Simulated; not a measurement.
# AlO+ (triplet): wave-function methods side by side at distance Al1–O2 = 2.424 Å, cc-pVDZ

Aim: climb from Hartree-Fock through coupled cluster and multireference methods for AlO+ (triplet) at one geometry and basis, and see what each rung misses.

The runs use an electronic-structure code, Gaussian basis; cc-pVDZ, core rule «outside noble gas», up to 6 orbitals frozen.

Plan: UHF; CCSD(T) on ROHF; CCSD(T) on UHF; BCCD(T) on ROHF; CISD as a restricted active space (open shells left free, so some higher excitations enter); CCSDT(Q) on ROHF; CCSDT(Q) on UHF; CCSDTQ on ROHF; CCSDTQ on UHF; CASSCF and MRCISD+Q, 4 electrons in 4 orbitals; CASSCF and NEVPT2, 4 electrons in 4 orbitals; Full CI.

12 further runs of the same task are left out: 12 for a known fault of the program. Runs told in other sessions of the task aren't counted.

## (1) The geometry

The geometry derives from a PBE0/def2-TZVP stationary point (not a proven minimum). One bond is set to the value named and the two fragments are kept rigid.

2 atoms, charge 1, spin multiplicity 3.

Atoms are counted from 1 here; the program's logs count them from 0.

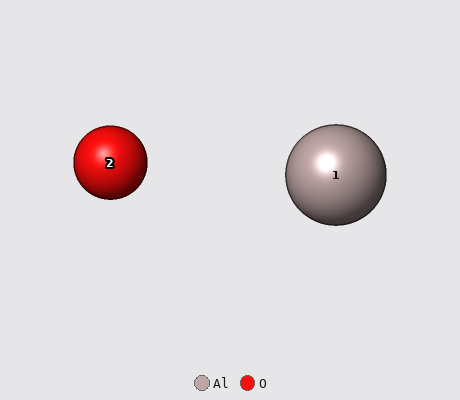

The structure; aluminium light grey, oxygen red; atoms are numbered from 1 in the order of the file.

In the tables R marks a restricted open-shell determinant and U an unrestricted one; 'pair' is the active space of 4 electrons in 4 orbitals; energies count from the table's Hartree-Fock row.

## (2) UHF

Input file in.yaml:

```yaml
crystal:
  periodic: [false, false, false]
  atoms:
    - {symbol: Al, position_ang: [0.000000, 0.000000, 0.000000]}
    - {symbol: O, position_ang: [0.000000, 0.000000, 2.424000]}
basis:
  gaussian: {orbitals: cc-pVDZ}
total_charge: 1
magnetization: {spin_polarized: true, initial_magnetization: 2}
hamiltonian: {xc: hf}
output: {orbitals: {seedname: orbitals}}
```

Command:

```bash
$ dft run in.yaml --threads 1 --pin off --events-out ev --progress --plain --max-ram 4096MiB --backend cpu
```

Log:

```text
Functional definition: HF
  name "HF"
  cite "Fock, Z. Phys. 61, 126 (1930) doi:10.1007/BF01340294"
  parent pbe
  exchange = exact_x
  correlation = 0
309 factors; integrals over basis functions are off by at most 9.8e-4 eV
mean field evaluation 1: about -8599.9592 eV, gradient 4.0e1 eV
mean field evaluation 2: about -8600.0236 eV, gradient 3.9e1 eV
mean field evaluation 4: about -8607.6496 eV, gradient 9.1e0 eV
mean field evaluation 8: about -8611.1089 eV, gradient 1.1e0 eV
mean field evaluation 16: about -8611.1534 eV, gradient 8.3e-6 eV
mean field evaluation 32: about -8611.3686 eV, gradient 1.3e-5 eV
mean field evaluation 64: about -8611.3015 eV, gradient 6.3e-1 eV
mean field evaluation 96: about -8608.2104 eV, gradient 2.0e1 eV
mean field evaluation 128: about -8607.0296 eV, gradient 4.3e0 eV
mean field evaluation 160: about -8611.1470 eV, gradient 4.8e-1 eV
mean field -8611.36864705 eV, -316.4619607839 hartree, gradient 7.0e-6 eV, S^2 2.012910; 3 other end points of the search recorded, 0 dependent functions left out
reference -8611.36864705 eV, -316.4619607839 hartree; 11, 9 occupied and 21, 23 virtual orbitals, 309 factors
Total energy: -8611.36864705 eV, -316.4619607839 hartree
```

It took 0.39 s on 1 thread of AMD EPYC 7R13, shared host.

From the report: ⟨S²⟩ of the determinant 2.013 (pure triplet: 2.00).

## (3) CCSD(T) on ROHF

Input file in.yaml:

```yaml
crystal:
  periodic: [false, false, false]
  atoms:
    - {symbol: Al, position_ang: [0.000000, 0.000000, 0.000000]}
    - {symbol: O, position_ang: [0.000000, 0.000000, 2.424000]}
basis:
  gaussian: {orbitals: cc-pVDZ}
total_charge: 1
magnetization: {spin_polarized: false, initial_magnetization: 2}
correlation: {method: ccsd_t, electrons: outside_noble_gas}
output: {forces: true}
```

Launched as before.

Log (excerpt; [...] marks lines left out):

```text
Functional definition: HF
  name "HF"
  cite "Fock, Z. Phys. 61, 126 (1930) doi:10.1007/BF01340294"
  parent pbe
[...]
309 factors; integrals over basis functions are off by at most 9.8e-4 eV
[...]
mean field -8611.21296902 eV, -316.4562397218 hartree, gradient 2.0e-6 eV, S^2 2.000000; 14 other end points of the search recorded, 0 dependent functions left out
[...]
determinant -8611.21296902 eV, -316.4562397218 hartree, with singles and doubles -8615.74925117 eV, -316.6229450159 hartree
determinant -8610.96256472 eV, -316.4470375334 hartree, with singles and doubles -8615.56537759 eV, -316.6161877865 hartree
determinant -8605.80947189 eV, -316.2576648646 hartree, with singles and doubles -8611.04841806 eV, -316.4501925854 hartree
determinant -8603.80529116 eV, -316.1840125816 hartree, with singles and doubles -8608.13316974 eV, -316.3430591857 hartree
determinant -8611.21296902 eV, -316.4562397218 hartree, with singles and doubles -8615.75008259 eV, -316.6229755701 hartree
determinant -8610.96256472 eV, -316.4470375334 hartree, with singles and doubles -8615.57021107 eV, -316.6163654134 hartree
6 core orbitals not correlated: weight in the atoms' cores, before any rotation towards them, 1.000 or more for the frozen orbitals, at most 0.000 for the correlated occupied ones
reference -8611.21296902 eV, -316.4562397218 hartree; 5, 3 occupied and 21, 23 virtual orbitals, 309 factors
second order -3.63164396 eV of doubles, -0.10353011 eV of singles
cycle   1  -4.53711489 eV  change   -1.3e-6 eV  update   2.3e-6
[...]
cycle   5  -4.53711623 eV  change    8.1e-8 eV  update   1.1e-7
perturbative correction -0.04809136 eV, -0.0017673250 hartree
[...]
Total energy: -8615.79817661 eV, -316.6247429928 hartree
Atom 0 at     0.000000     0.000000     0.000000 Å, force    -0.000000     0.000000    -0.542703 eV/Å
Atom 1 at     0.000000     0.000000     2.424000 Å, force     0.000000     0.000000     0.542703 eV/Å
Dipole moment:    -0.000000     0.000000    -0.479071 e Å
```

Run time: 2.4 s. Hardware: 1 thread of AMD EPYC 7R13, shared host.

From the report: correlation -4.5852 eV; T1 0.018; largest double amplitude 0.10.

## (4) CCSD(T) on UHF

in.yaml: that of step 3 with these lines changed.

```diff
@@ -8,3 +8,3 @@
 total_charge: 1
-magnetization: {spin_polarized: false, initial_magnetization: 2}
+magnetization: {spin_polarized: true, initial_magnetization: 2}
 correlation: {method: ccsd_t, electrons: outside_noble_gas}
```

Launched as before.

Log (excerpt; [...] marks lines left out):

```text
Functional definition: HF
  name "HF"
  cite "Fock, Z. Phys. 61, 126 (1930) doi:10.1007/BF01340294"
  parent pbe
[...]
309 factors; integrals over basis functions are off by at most 9.8e-4 eV
[...]
mean field -8611.36864705 eV, -316.4619607839 hartree, gradient 1.9e-6 eV, S^2 2.012910; 15 other end points of the search recorded, 0 dependent functions left out
determinant -8611.36864705 eV, -316.4619607839 hartree, with singles and doubles -8615.75175609 eV, -316.6230370700 hartree
determinant -8611.15343151 eV, -316.4540517587 hartree, with singles and doubles -8615.56906789 eV, -316.6163234024 hartree
determinant -8607.51144764 eV, -316.3202113199 hartree, with singles and doubles -8610.85597053 eV, -316.4431202691 hartree
determinant -8605.91005077 eV, -316.2613610703 hartree, with singles and doubles -8611.05199397 eV, -316.4503239978 hartree
determinant -8611.36864705 eV, -316.4619607839 hartree, with singles and doubles -8615.75285229 eV, -316.6230773546 hartree
determinant -8611.15343151 eV, -316.4540517587 hartree, with singles and doubles -8615.57461001 eV, -316.6165270716 hartree
6 core orbitals not correlated: weight in the atoms' cores, before any rotation towards them, 1.000 or more for the frozen orbitals, at most 0.000 for the correlated occupied ones
reference -8611.36864705 eV, -316.4619607839 hartree; 5, 3 occupied and 21, 23 virtual orbitals, 309 factors
second order -3.59090448 eV of doubles, -0.00000000 eV of singles
cycle   1  -4.38420424 eV  change    9.9e-7 eV  update   1.0e-6
[...]
cycle   4  -4.38420361 eV  change   -7.4e-8 eV  update   1.0e-7
perturbative correction -0.04698652 eV, -0.0017267228 hartree
[...]
Total energy: -8615.79983718 eV, -316.6248040176 hartree
Atom 0 at     0.000000     0.000000     0.000000 Å, force     0.000000     0.000000    -0.542639 eV/Å
Atom 1 at     0.000000     0.000000     2.424000 Å, force     0.000000    -0.000000     0.542639 eV/Å
Dipole moment:     0.000000     0.000000    -0.479067 e Å
```

It took 2.5 s on 1 thread of AMD EPYC 7R13, shared host.

From the report: ⟨S²⟩ of the determinant 2.013 (pure triplet: 2.00); correlation -4.4312 eV; T1 0.010; largest double amplitude 0.11.

## (5) BCCD(T) on ROHF

Input file in.yaml:

```yaml
crystal:
  periodic: [false, false, false]
  atoms:
    - {symbol: Al, position_ang: [0.000000, 0.000000, 0.000000]}
    - {symbol: O, position_ang: [0.000000, 0.000000, 2.424000]}
basis:
  gaussian: {orbitals: cc-pVDZ}
total_charge: 1
magnetization: {spin_polarized: false, initial_magnetization: 2}
correlation: {method: bccd_t, electrons: outside_noble_gas}
```

Launched as before.

Log (excerpt; [...] marks lines left out):

```text
Functional definition: HF
  name "HF"
  cite "Fock, Z. Phys. 61, 126 (1930) doi:10.1007/BF01340294"
  parent pbe
[...]
309 factors; integrals over basis functions are off by at most 9.8e-4 eV
[...]
mean field -8611.21296902 eV, -316.4562397218 hartree, gradient 2.0e-6 eV, S^2 2.000000; 14 other end points of the search recorded, 0 dependent functions left out
[...]
determinant -8611.21296902 eV, -316.4562397218 hartree, with singles and doubles -8615.74925117 eV, -316.6229450159 hartree
determinant -8610.96256472 eV, -316.4470375334 hartree, with singles and doubles -8615.56537759 eV, -316.6161877865 hartree
determinant -8605.80947189 eV, -316.2576648646 hartree, with singles and doubles -8611.04841806 eV, -316.4501925854 hartree
determinant -8603.80529116 eV, -316.1840125816 hartree, with singles and doubles -8608.13316974 eV, -316.3430591857 hartree
determinant -8611.21296902 eV, -316.4562397218 hartree, with singles and doubles -8615.75008259 eV, -316.6229755701 hartree
determinant -8610.96256472 eV, -316.4470375334 hartree, with singles and doubles -8615.57021107 eV, -316.6163654134 hartree
6 core orbitals not correlated: weight in the atoms' cores, before any rotation towards them, 1.000 or more for the frozen orbitals, at most 0.000 for the correlated occupied ones
reference -8611.21296902 eV, -316.4562397218 hartree; 5, 3 occupied and 21, 23 virtual orbitals, 309 factors
second order -3.63164396 eV of doubles, -0.10353011 eV of singles
cycle   1  -4.53687250 eV  change    2.4e-4 eV  update   3.9e-3
[...]
cycle   8  -4.53493678 eV  change    2.9e-6 eV  update   6.7e-6
perturbative correction -0.05044363 eV, -0.0018537691 hartree
Total energy: -8615.79834943 eV, -316.6247493437 hartree
```

Run time: 2.2 s. Hardware: 1 thread of AMD EPYC 7R13, shared host.

From the report: correlation -4.5854 eV; largest double amplitude 0.10.

## (6) CISD as a restricted active space (open shells left free, so some higher excitations enter)

in.yaml: that of step 5 with these lines changed.

```diff
@@ -9,2 +9,2 @@
 magnetization: {spin_polarized: false, initial_magnetization: 2}
-correlation: {method: bccd_t, electrons: outside_noble_gas}
+correlation: {active_space: {ras: {orbitals: [3, 2, 21], electrons: 8, max_holes: 2, max_particles: 2}, fixed_orbitals: true}}
```

The command is unchanged.

Log (excerpt; [...] marks lines left out):

```text
Functional definition: HF
  name "HF"
  cite "Fock, Z. Phys. 61, 126 (1930) doi:10.1007/BF01340294"
  parent pbe
[...]
309 factors; integrals over basis functions are off by at most 9.8e-4 eV
[...]
mean field -8611.21296902 eV, -316.4562397218 hartree, gradient 2.0e-6 eV, S^2 2.000000; 14 other end points of the search recorded, 0 dependent functions left out
reference -8611.21296902 eV, -316.4562397218 hartree; 11, 9 occupied and 21, 23 virtual orbitals, 309 factors
state -8615.50957707 eV, -316.6141371551 hartree
Total energy: -8615.50957707 eV, -316.6141371551 hartree
```

Wall time 1.1 s (1 thread of AMD EPYC 7R13, shared host).

From the report: 9,528 determinants.

## (7) CCSDT(Q) on ROHF

in.yaml: that of step 6 with these lines changed.

```diff
@@ -9,2 +9,2 @@
 magnetization: {spin_polarized: false, initial_magnetization: 2}
-correlation: {active_space: {ras: {orbitals: [3, 2, 21], electrons: 8, max_holes: 2, max_particles: 2}, fixed_orbitals: true}}
+correlation: {method: ccsdt_q, electrons: outside_noble_gas}
```

Launched as before.

Log (excerpt; [...] marks lines left out):

```text
Functional definition: HF
  name "HF"
  cite "Fock, Z. Phys. 61, 126 (1930) doi:10.1007/BF01340294"
  parent pbe
[...]
539 factors; integrals over basis functions are off by at most 1.6e-7 eV
[...]
mean field -8611.21298635 eV, -316.4562403586 hartree, gradient 2.0e-6 eV, S^2 2.000000; 14 other end points of the search recorded, 0 dependent functions left out
[...]
determinant -8611.21298635 eV, -316.4562403586 hartree, with singles and doubles -8615.74928366 eV, -316.6229462098 hartree
determinant -8610.96258755 eV, -316.4470383722 hartree, with singles and doubles -8615.56541433 eV, -316.6161891366 hartree
determinant -8605.80956691 eV, -316.2576683568 hartree, with singles and doubles -8611.04852532 eV, -316.4501965271 hartree
determinant -8603.80537988 eV, -316.1840158417 hartree, with singles and doubles -8608.13327510 eV, -316.3430630578 hartree
determinant -8611.21298635 eV, -316.4562403586 hartree, with singles and doubles -8615.75011534 eV, -316.6229767737 hartree
determinant -8610.96258755 eV, -316.4470383722 hartree, with singles and doubles -8615.57025071 eV, -316.6163668705 hartree
6 core orbitals not correlated: weight in the atoms' cores, before any rotation towards them, 1.000 or more for the frozen orbitals, at most 0.000 for the correlated occupied ones
reference -8611.21298635 eV, -316.4562403586 hartree; 5, 3 occupied and 21, 23 virtual orbitals, 539 factors
second order -3.63167430 eV of doubles, -0.10352989 eV of singles
cycle   1  -4.29319949 eV  change   -5.6e-1 eV  update   6.7e-2
[...]
cycle  22  -4.59511532 eV  change    1.2e-7 eV  update   8.7e-7
perturbative correction -0.00263014 eV, -0.0000966558 hartree
Total energy: -8615.81073181 eV, -316.6252043878 hartree
```

It took 6 s on 1 thread of AMD EPYC 7R13, shared host.

From the report: correlation -4.5977 eV; T1 0.018; largest double amplitude 0.11.

## (8) CCSDT(Q) on UHF

in.yaml: that of step 7 with these lines changed.

```diff
@@ -8,3 +8,3 @@
 total_charge: 1
-magnetization: {spin_polarized: false, initial_magnetization: 2}
+magnetization: {spin_polarized: true, initial_magnetization: 2}
 correlation: {method: ccsdt_q, electrons: outside_noble_gas}
```

The command is unchanged.

Log (excerpt; [...] marks lines left out):

```text
Functional definition: HF
  name "HF"
  cite "Fock, Z. Phys. 61, 126 (1930) doi:10.1007/BF01340294"
  parent pbe
[...]
539 factors; integrals over basis functions are off by at most 1.6e-7 eV
[...]
mean field -8611.36866476 eV, -316.4619614348 hartree, gradient 1.7e-6 eV, S^2 2.012911; 15 other end points of the search recorded, 0 dependent functions left out
determinant -8611.36866476 eV, -316.4619614348 hartree, with singles and doubles -8615.75178828 eV, -316.6230382529 hartree
determinant -8611.15345398 eV, -316.4540525844 hartree, with singles and doubles -8615.56910641 eV, -316.6163248182 hartree
determinant -8607.51151453 eV, -316.3202137780 hartree, with singles and doubles -8610.85602138 eV, -316.4431221379 hartree
determinant -8605.91014892 eV, -316.2613646775 hartree, with singles and doubles -8611.05209995 eV, -316.4503278924 hartree
determinant -8611.36866476 eV, -316.4619614348 hartree, with singles and doubles -8615.75288472 eV, -316.6230785463 hartree
determinant -8611.15345398 eV, -316.4540525844 hartree, with singles and doubles -8615.57464985 eV, -316.6165285357 hartree
6 core orbitals not correlated: weight in the atoms' cores, before any rotation towards them, 1.000 or more for the frozen orbitals, at most 0.000 for the correlated occupied ones
reference -8611.36866476 eV, -316.4619614348 hartree; 5, 3 occupied and 21, 23 virtual orbitals, 539 factors
second order -3.59093397 eV of doubles, -0.00000000 eV of singles
cycle   1  -4.13800866 eV  change   -5.5e-1 eV  update   6.6e-2
[...]
cycle  22  -4.44096526 eV  change    1.0e-7 eV  update   7.6e-7
perturbative correction -0.00273697 eV, -0.0001005816 hartree
Total energy: -8615.81236699 eV, -316.6252644793 hartree
```

It took 6 s on 1 thread of AMD EPYC 7R13, shared host.

From the report: ⟨S²⟩ of the determinant 2.013 (pure triplet: 2.00); correlation -4.4437 eV; T1 0.010; largest double amplitude 0.11.

## (9) CCSDTQ on ROHF

in.yaml: that of step 8 with these lines changed.

```diff
@@ -8,3 +8,3 @@
 total_charge: 1
-magnetization: {spin_polarized: true, initial_magnetization: 2}
-correlation: {method: ccsdt_q, electrons: outside_noble_gas}
+magnetization: {spin_polarized: false, initial_magnetization: 2}
+correlation: {method: ccsdtq, electrons: outside_noble_gas}
```

Command:

```bash
$ dft run in.yaml --threads 2 --pin off --events-out ev --progress --plain --max-ram 24576MiB --backend cuda --devices 0, --max-vram 18GiB
```

Log (excerpt; [...] marks lines left out):

```text
Functional definition: HF
  name "HF"
  cite "Fock, Z. Phys. 61, 126 (1930) doi:10.1007/BF01340294"
  parent pbe
[...]
539 factors; integrals over basis functions are off by at most 1.6e-7 eV
[...]
mean field -8611.21298635 eV, -316.4562403586 hartree, gradient 2.0e-6 eV, S^2 2.000000; 14 other end points of the search recorded, 0 dependent functions left out
[...]
determinant -8611.21298635 eV, -316.4562403586 hartree, with singles and doubles -8615.74928295 eV, -316.6229461839 hartree
determinant -8610.96258755 eV, -316.4470383722 hartree, with singles and doubles -8615.56541274 eV, -316.6161890783 hartree
determinant -8605.80956691 eV, -316.2576683568 hartree, with singles and doubles -8611.04852387 eV, -316.4501964741 hartree
determinant -8603.80537988 eV, -316.1840158417 hartree, with singles and doubles -8608.13327496 eV, -316.3430630524 hartree
determinant -8611.21298635 eV, -316.4562403586 hartree, with singles and doubles -8615.75011427 eV, -316.6229767341 hartree
determinant -8610.96258755 eV, -316.4470383722 hartree, with singles and doubles -8615.57024922 eV, -316.6163668154 hartree
6 core orbitals not correlated: weight in the atoms' cores, before any rotation towards them, 1.000 or more for the frozen orbitals, at most 0.000 for the correlated occupied ones
reference -8611.21298635 eV, -316.4562403586 hartree; 5, 3 occupied and 21, 23 virtual orbitals, 539 factors
second order -3.63167430 eV of doubles, -0.10352989 eV of singles
cycle   1  -4.29320049 eV  change   -5.6e-1 eV  update   6.7e-2
[...]
cycle  29  -4.59818985 eV  change    1.1e-8 eV  update   6.6e-7
Total energy: -8615.81117620 eV, -316.6252207189 hartree
```

Wall time 21 s (1 × H100 (card shared with other runs) with 2 threads of AMD EPYC 7R13, shared host); peak host memory 0.83 GiB.

From the report: correlation -4.5982 eV; T1 0.018; largest double amplitude 0.11.

## (10) CCSDTQ on UHF

in.yaml: that of step 9 with these lines changed.

```diff
@@ -8,3 +8,3 @@
 total_charge: 1
-magnetization: {spin_polarized: false, initial_magnetization: 2}
+magnetization: {spin_polarized: true, initial_magnetization: 2}
 correlation: {method: ccsdtq, electrons: outside_noble_gas}
```

The command is unchanged.

Log (excerpt; [...] marks lines left out):

```text
Functional definition: HF
  name "HF"
  cite "Fock, Z. Phys. 61, 126 (1930) doi:10.1007/BF01340294"
  parent pbe
[...]
539 factors; integrals over basis functions are off by at most 1.6e-7 eV
[...]
mean field -8611.36866476 eV, -316.4619614348 hartree, gradient 1.6e-6 eV, S^2 2.012911; 14 other end points of the search recorded, 0 dependent functions left out
determinant -8611.36866476 eV, -316.4619614348 hartree, with singles and doubles -8615.75178744 eV, -316.6230382220 hartree
determinant -8611.15345398 eV, -316.4540525844 hartree, with singles and doubles -8615.56910498 eV, -316.6163247654 hartree
determinant -8607.51151453 eV, -316.3202137780 hartree, with singles and doubles -8610.85602300 eV, -316.4431221975 hartree
determinant -8605.91014892 eV, -316.2613646775 hartree, with singles and doubles -8611.05209886 eV, -316.4503278522 hartree
determinant -8611.36866476 eV, -316.4619614348 hartree, with singles and doubles -8615.75288386 eV, -316.6230785147 hartree
determinant -8611.15345398 eV, -316.4540525844 hartree, with singles and doubles -8615.57464903 eV, -316.6165285055 hartree
6 core orbitals not correlated: weight in the atoms' cores, before any rotation towards them, 1.000 or more for the frozen orbitals, at most 0.000 for the correlated occupied ones
reference -8611.36866476 eV, -316.4619614348 hartree; 5, 3 occupied and 21, 23 virtual orbitals, 539 factors
second order -3.59093395 eV of doubles, -0.00000000 eV of singles
cycle   1  -4.13800958 eV  change   -5.5e-1 eV  update   6.6e-2
[...]
cycle  27  -4.44402519 eV  change    8.6e-8 eV  update   9.0e-7
Total energy: -8615.81268995 eV, -316.6252763481 hartree
```

It took 30 s on 1 × H100 (card shared with other runs) with 2 threads of AMD EPYC 7R13, shared host; peak host memory 0.83 GiB.

From the report: ⟨S²⟩ of the determinant 2.013 (pure triplet: 2.00); correlation -4.4440 eV; T1 0.010; largest double amplitude 0.11.

(Continued in part 2 of 2.)
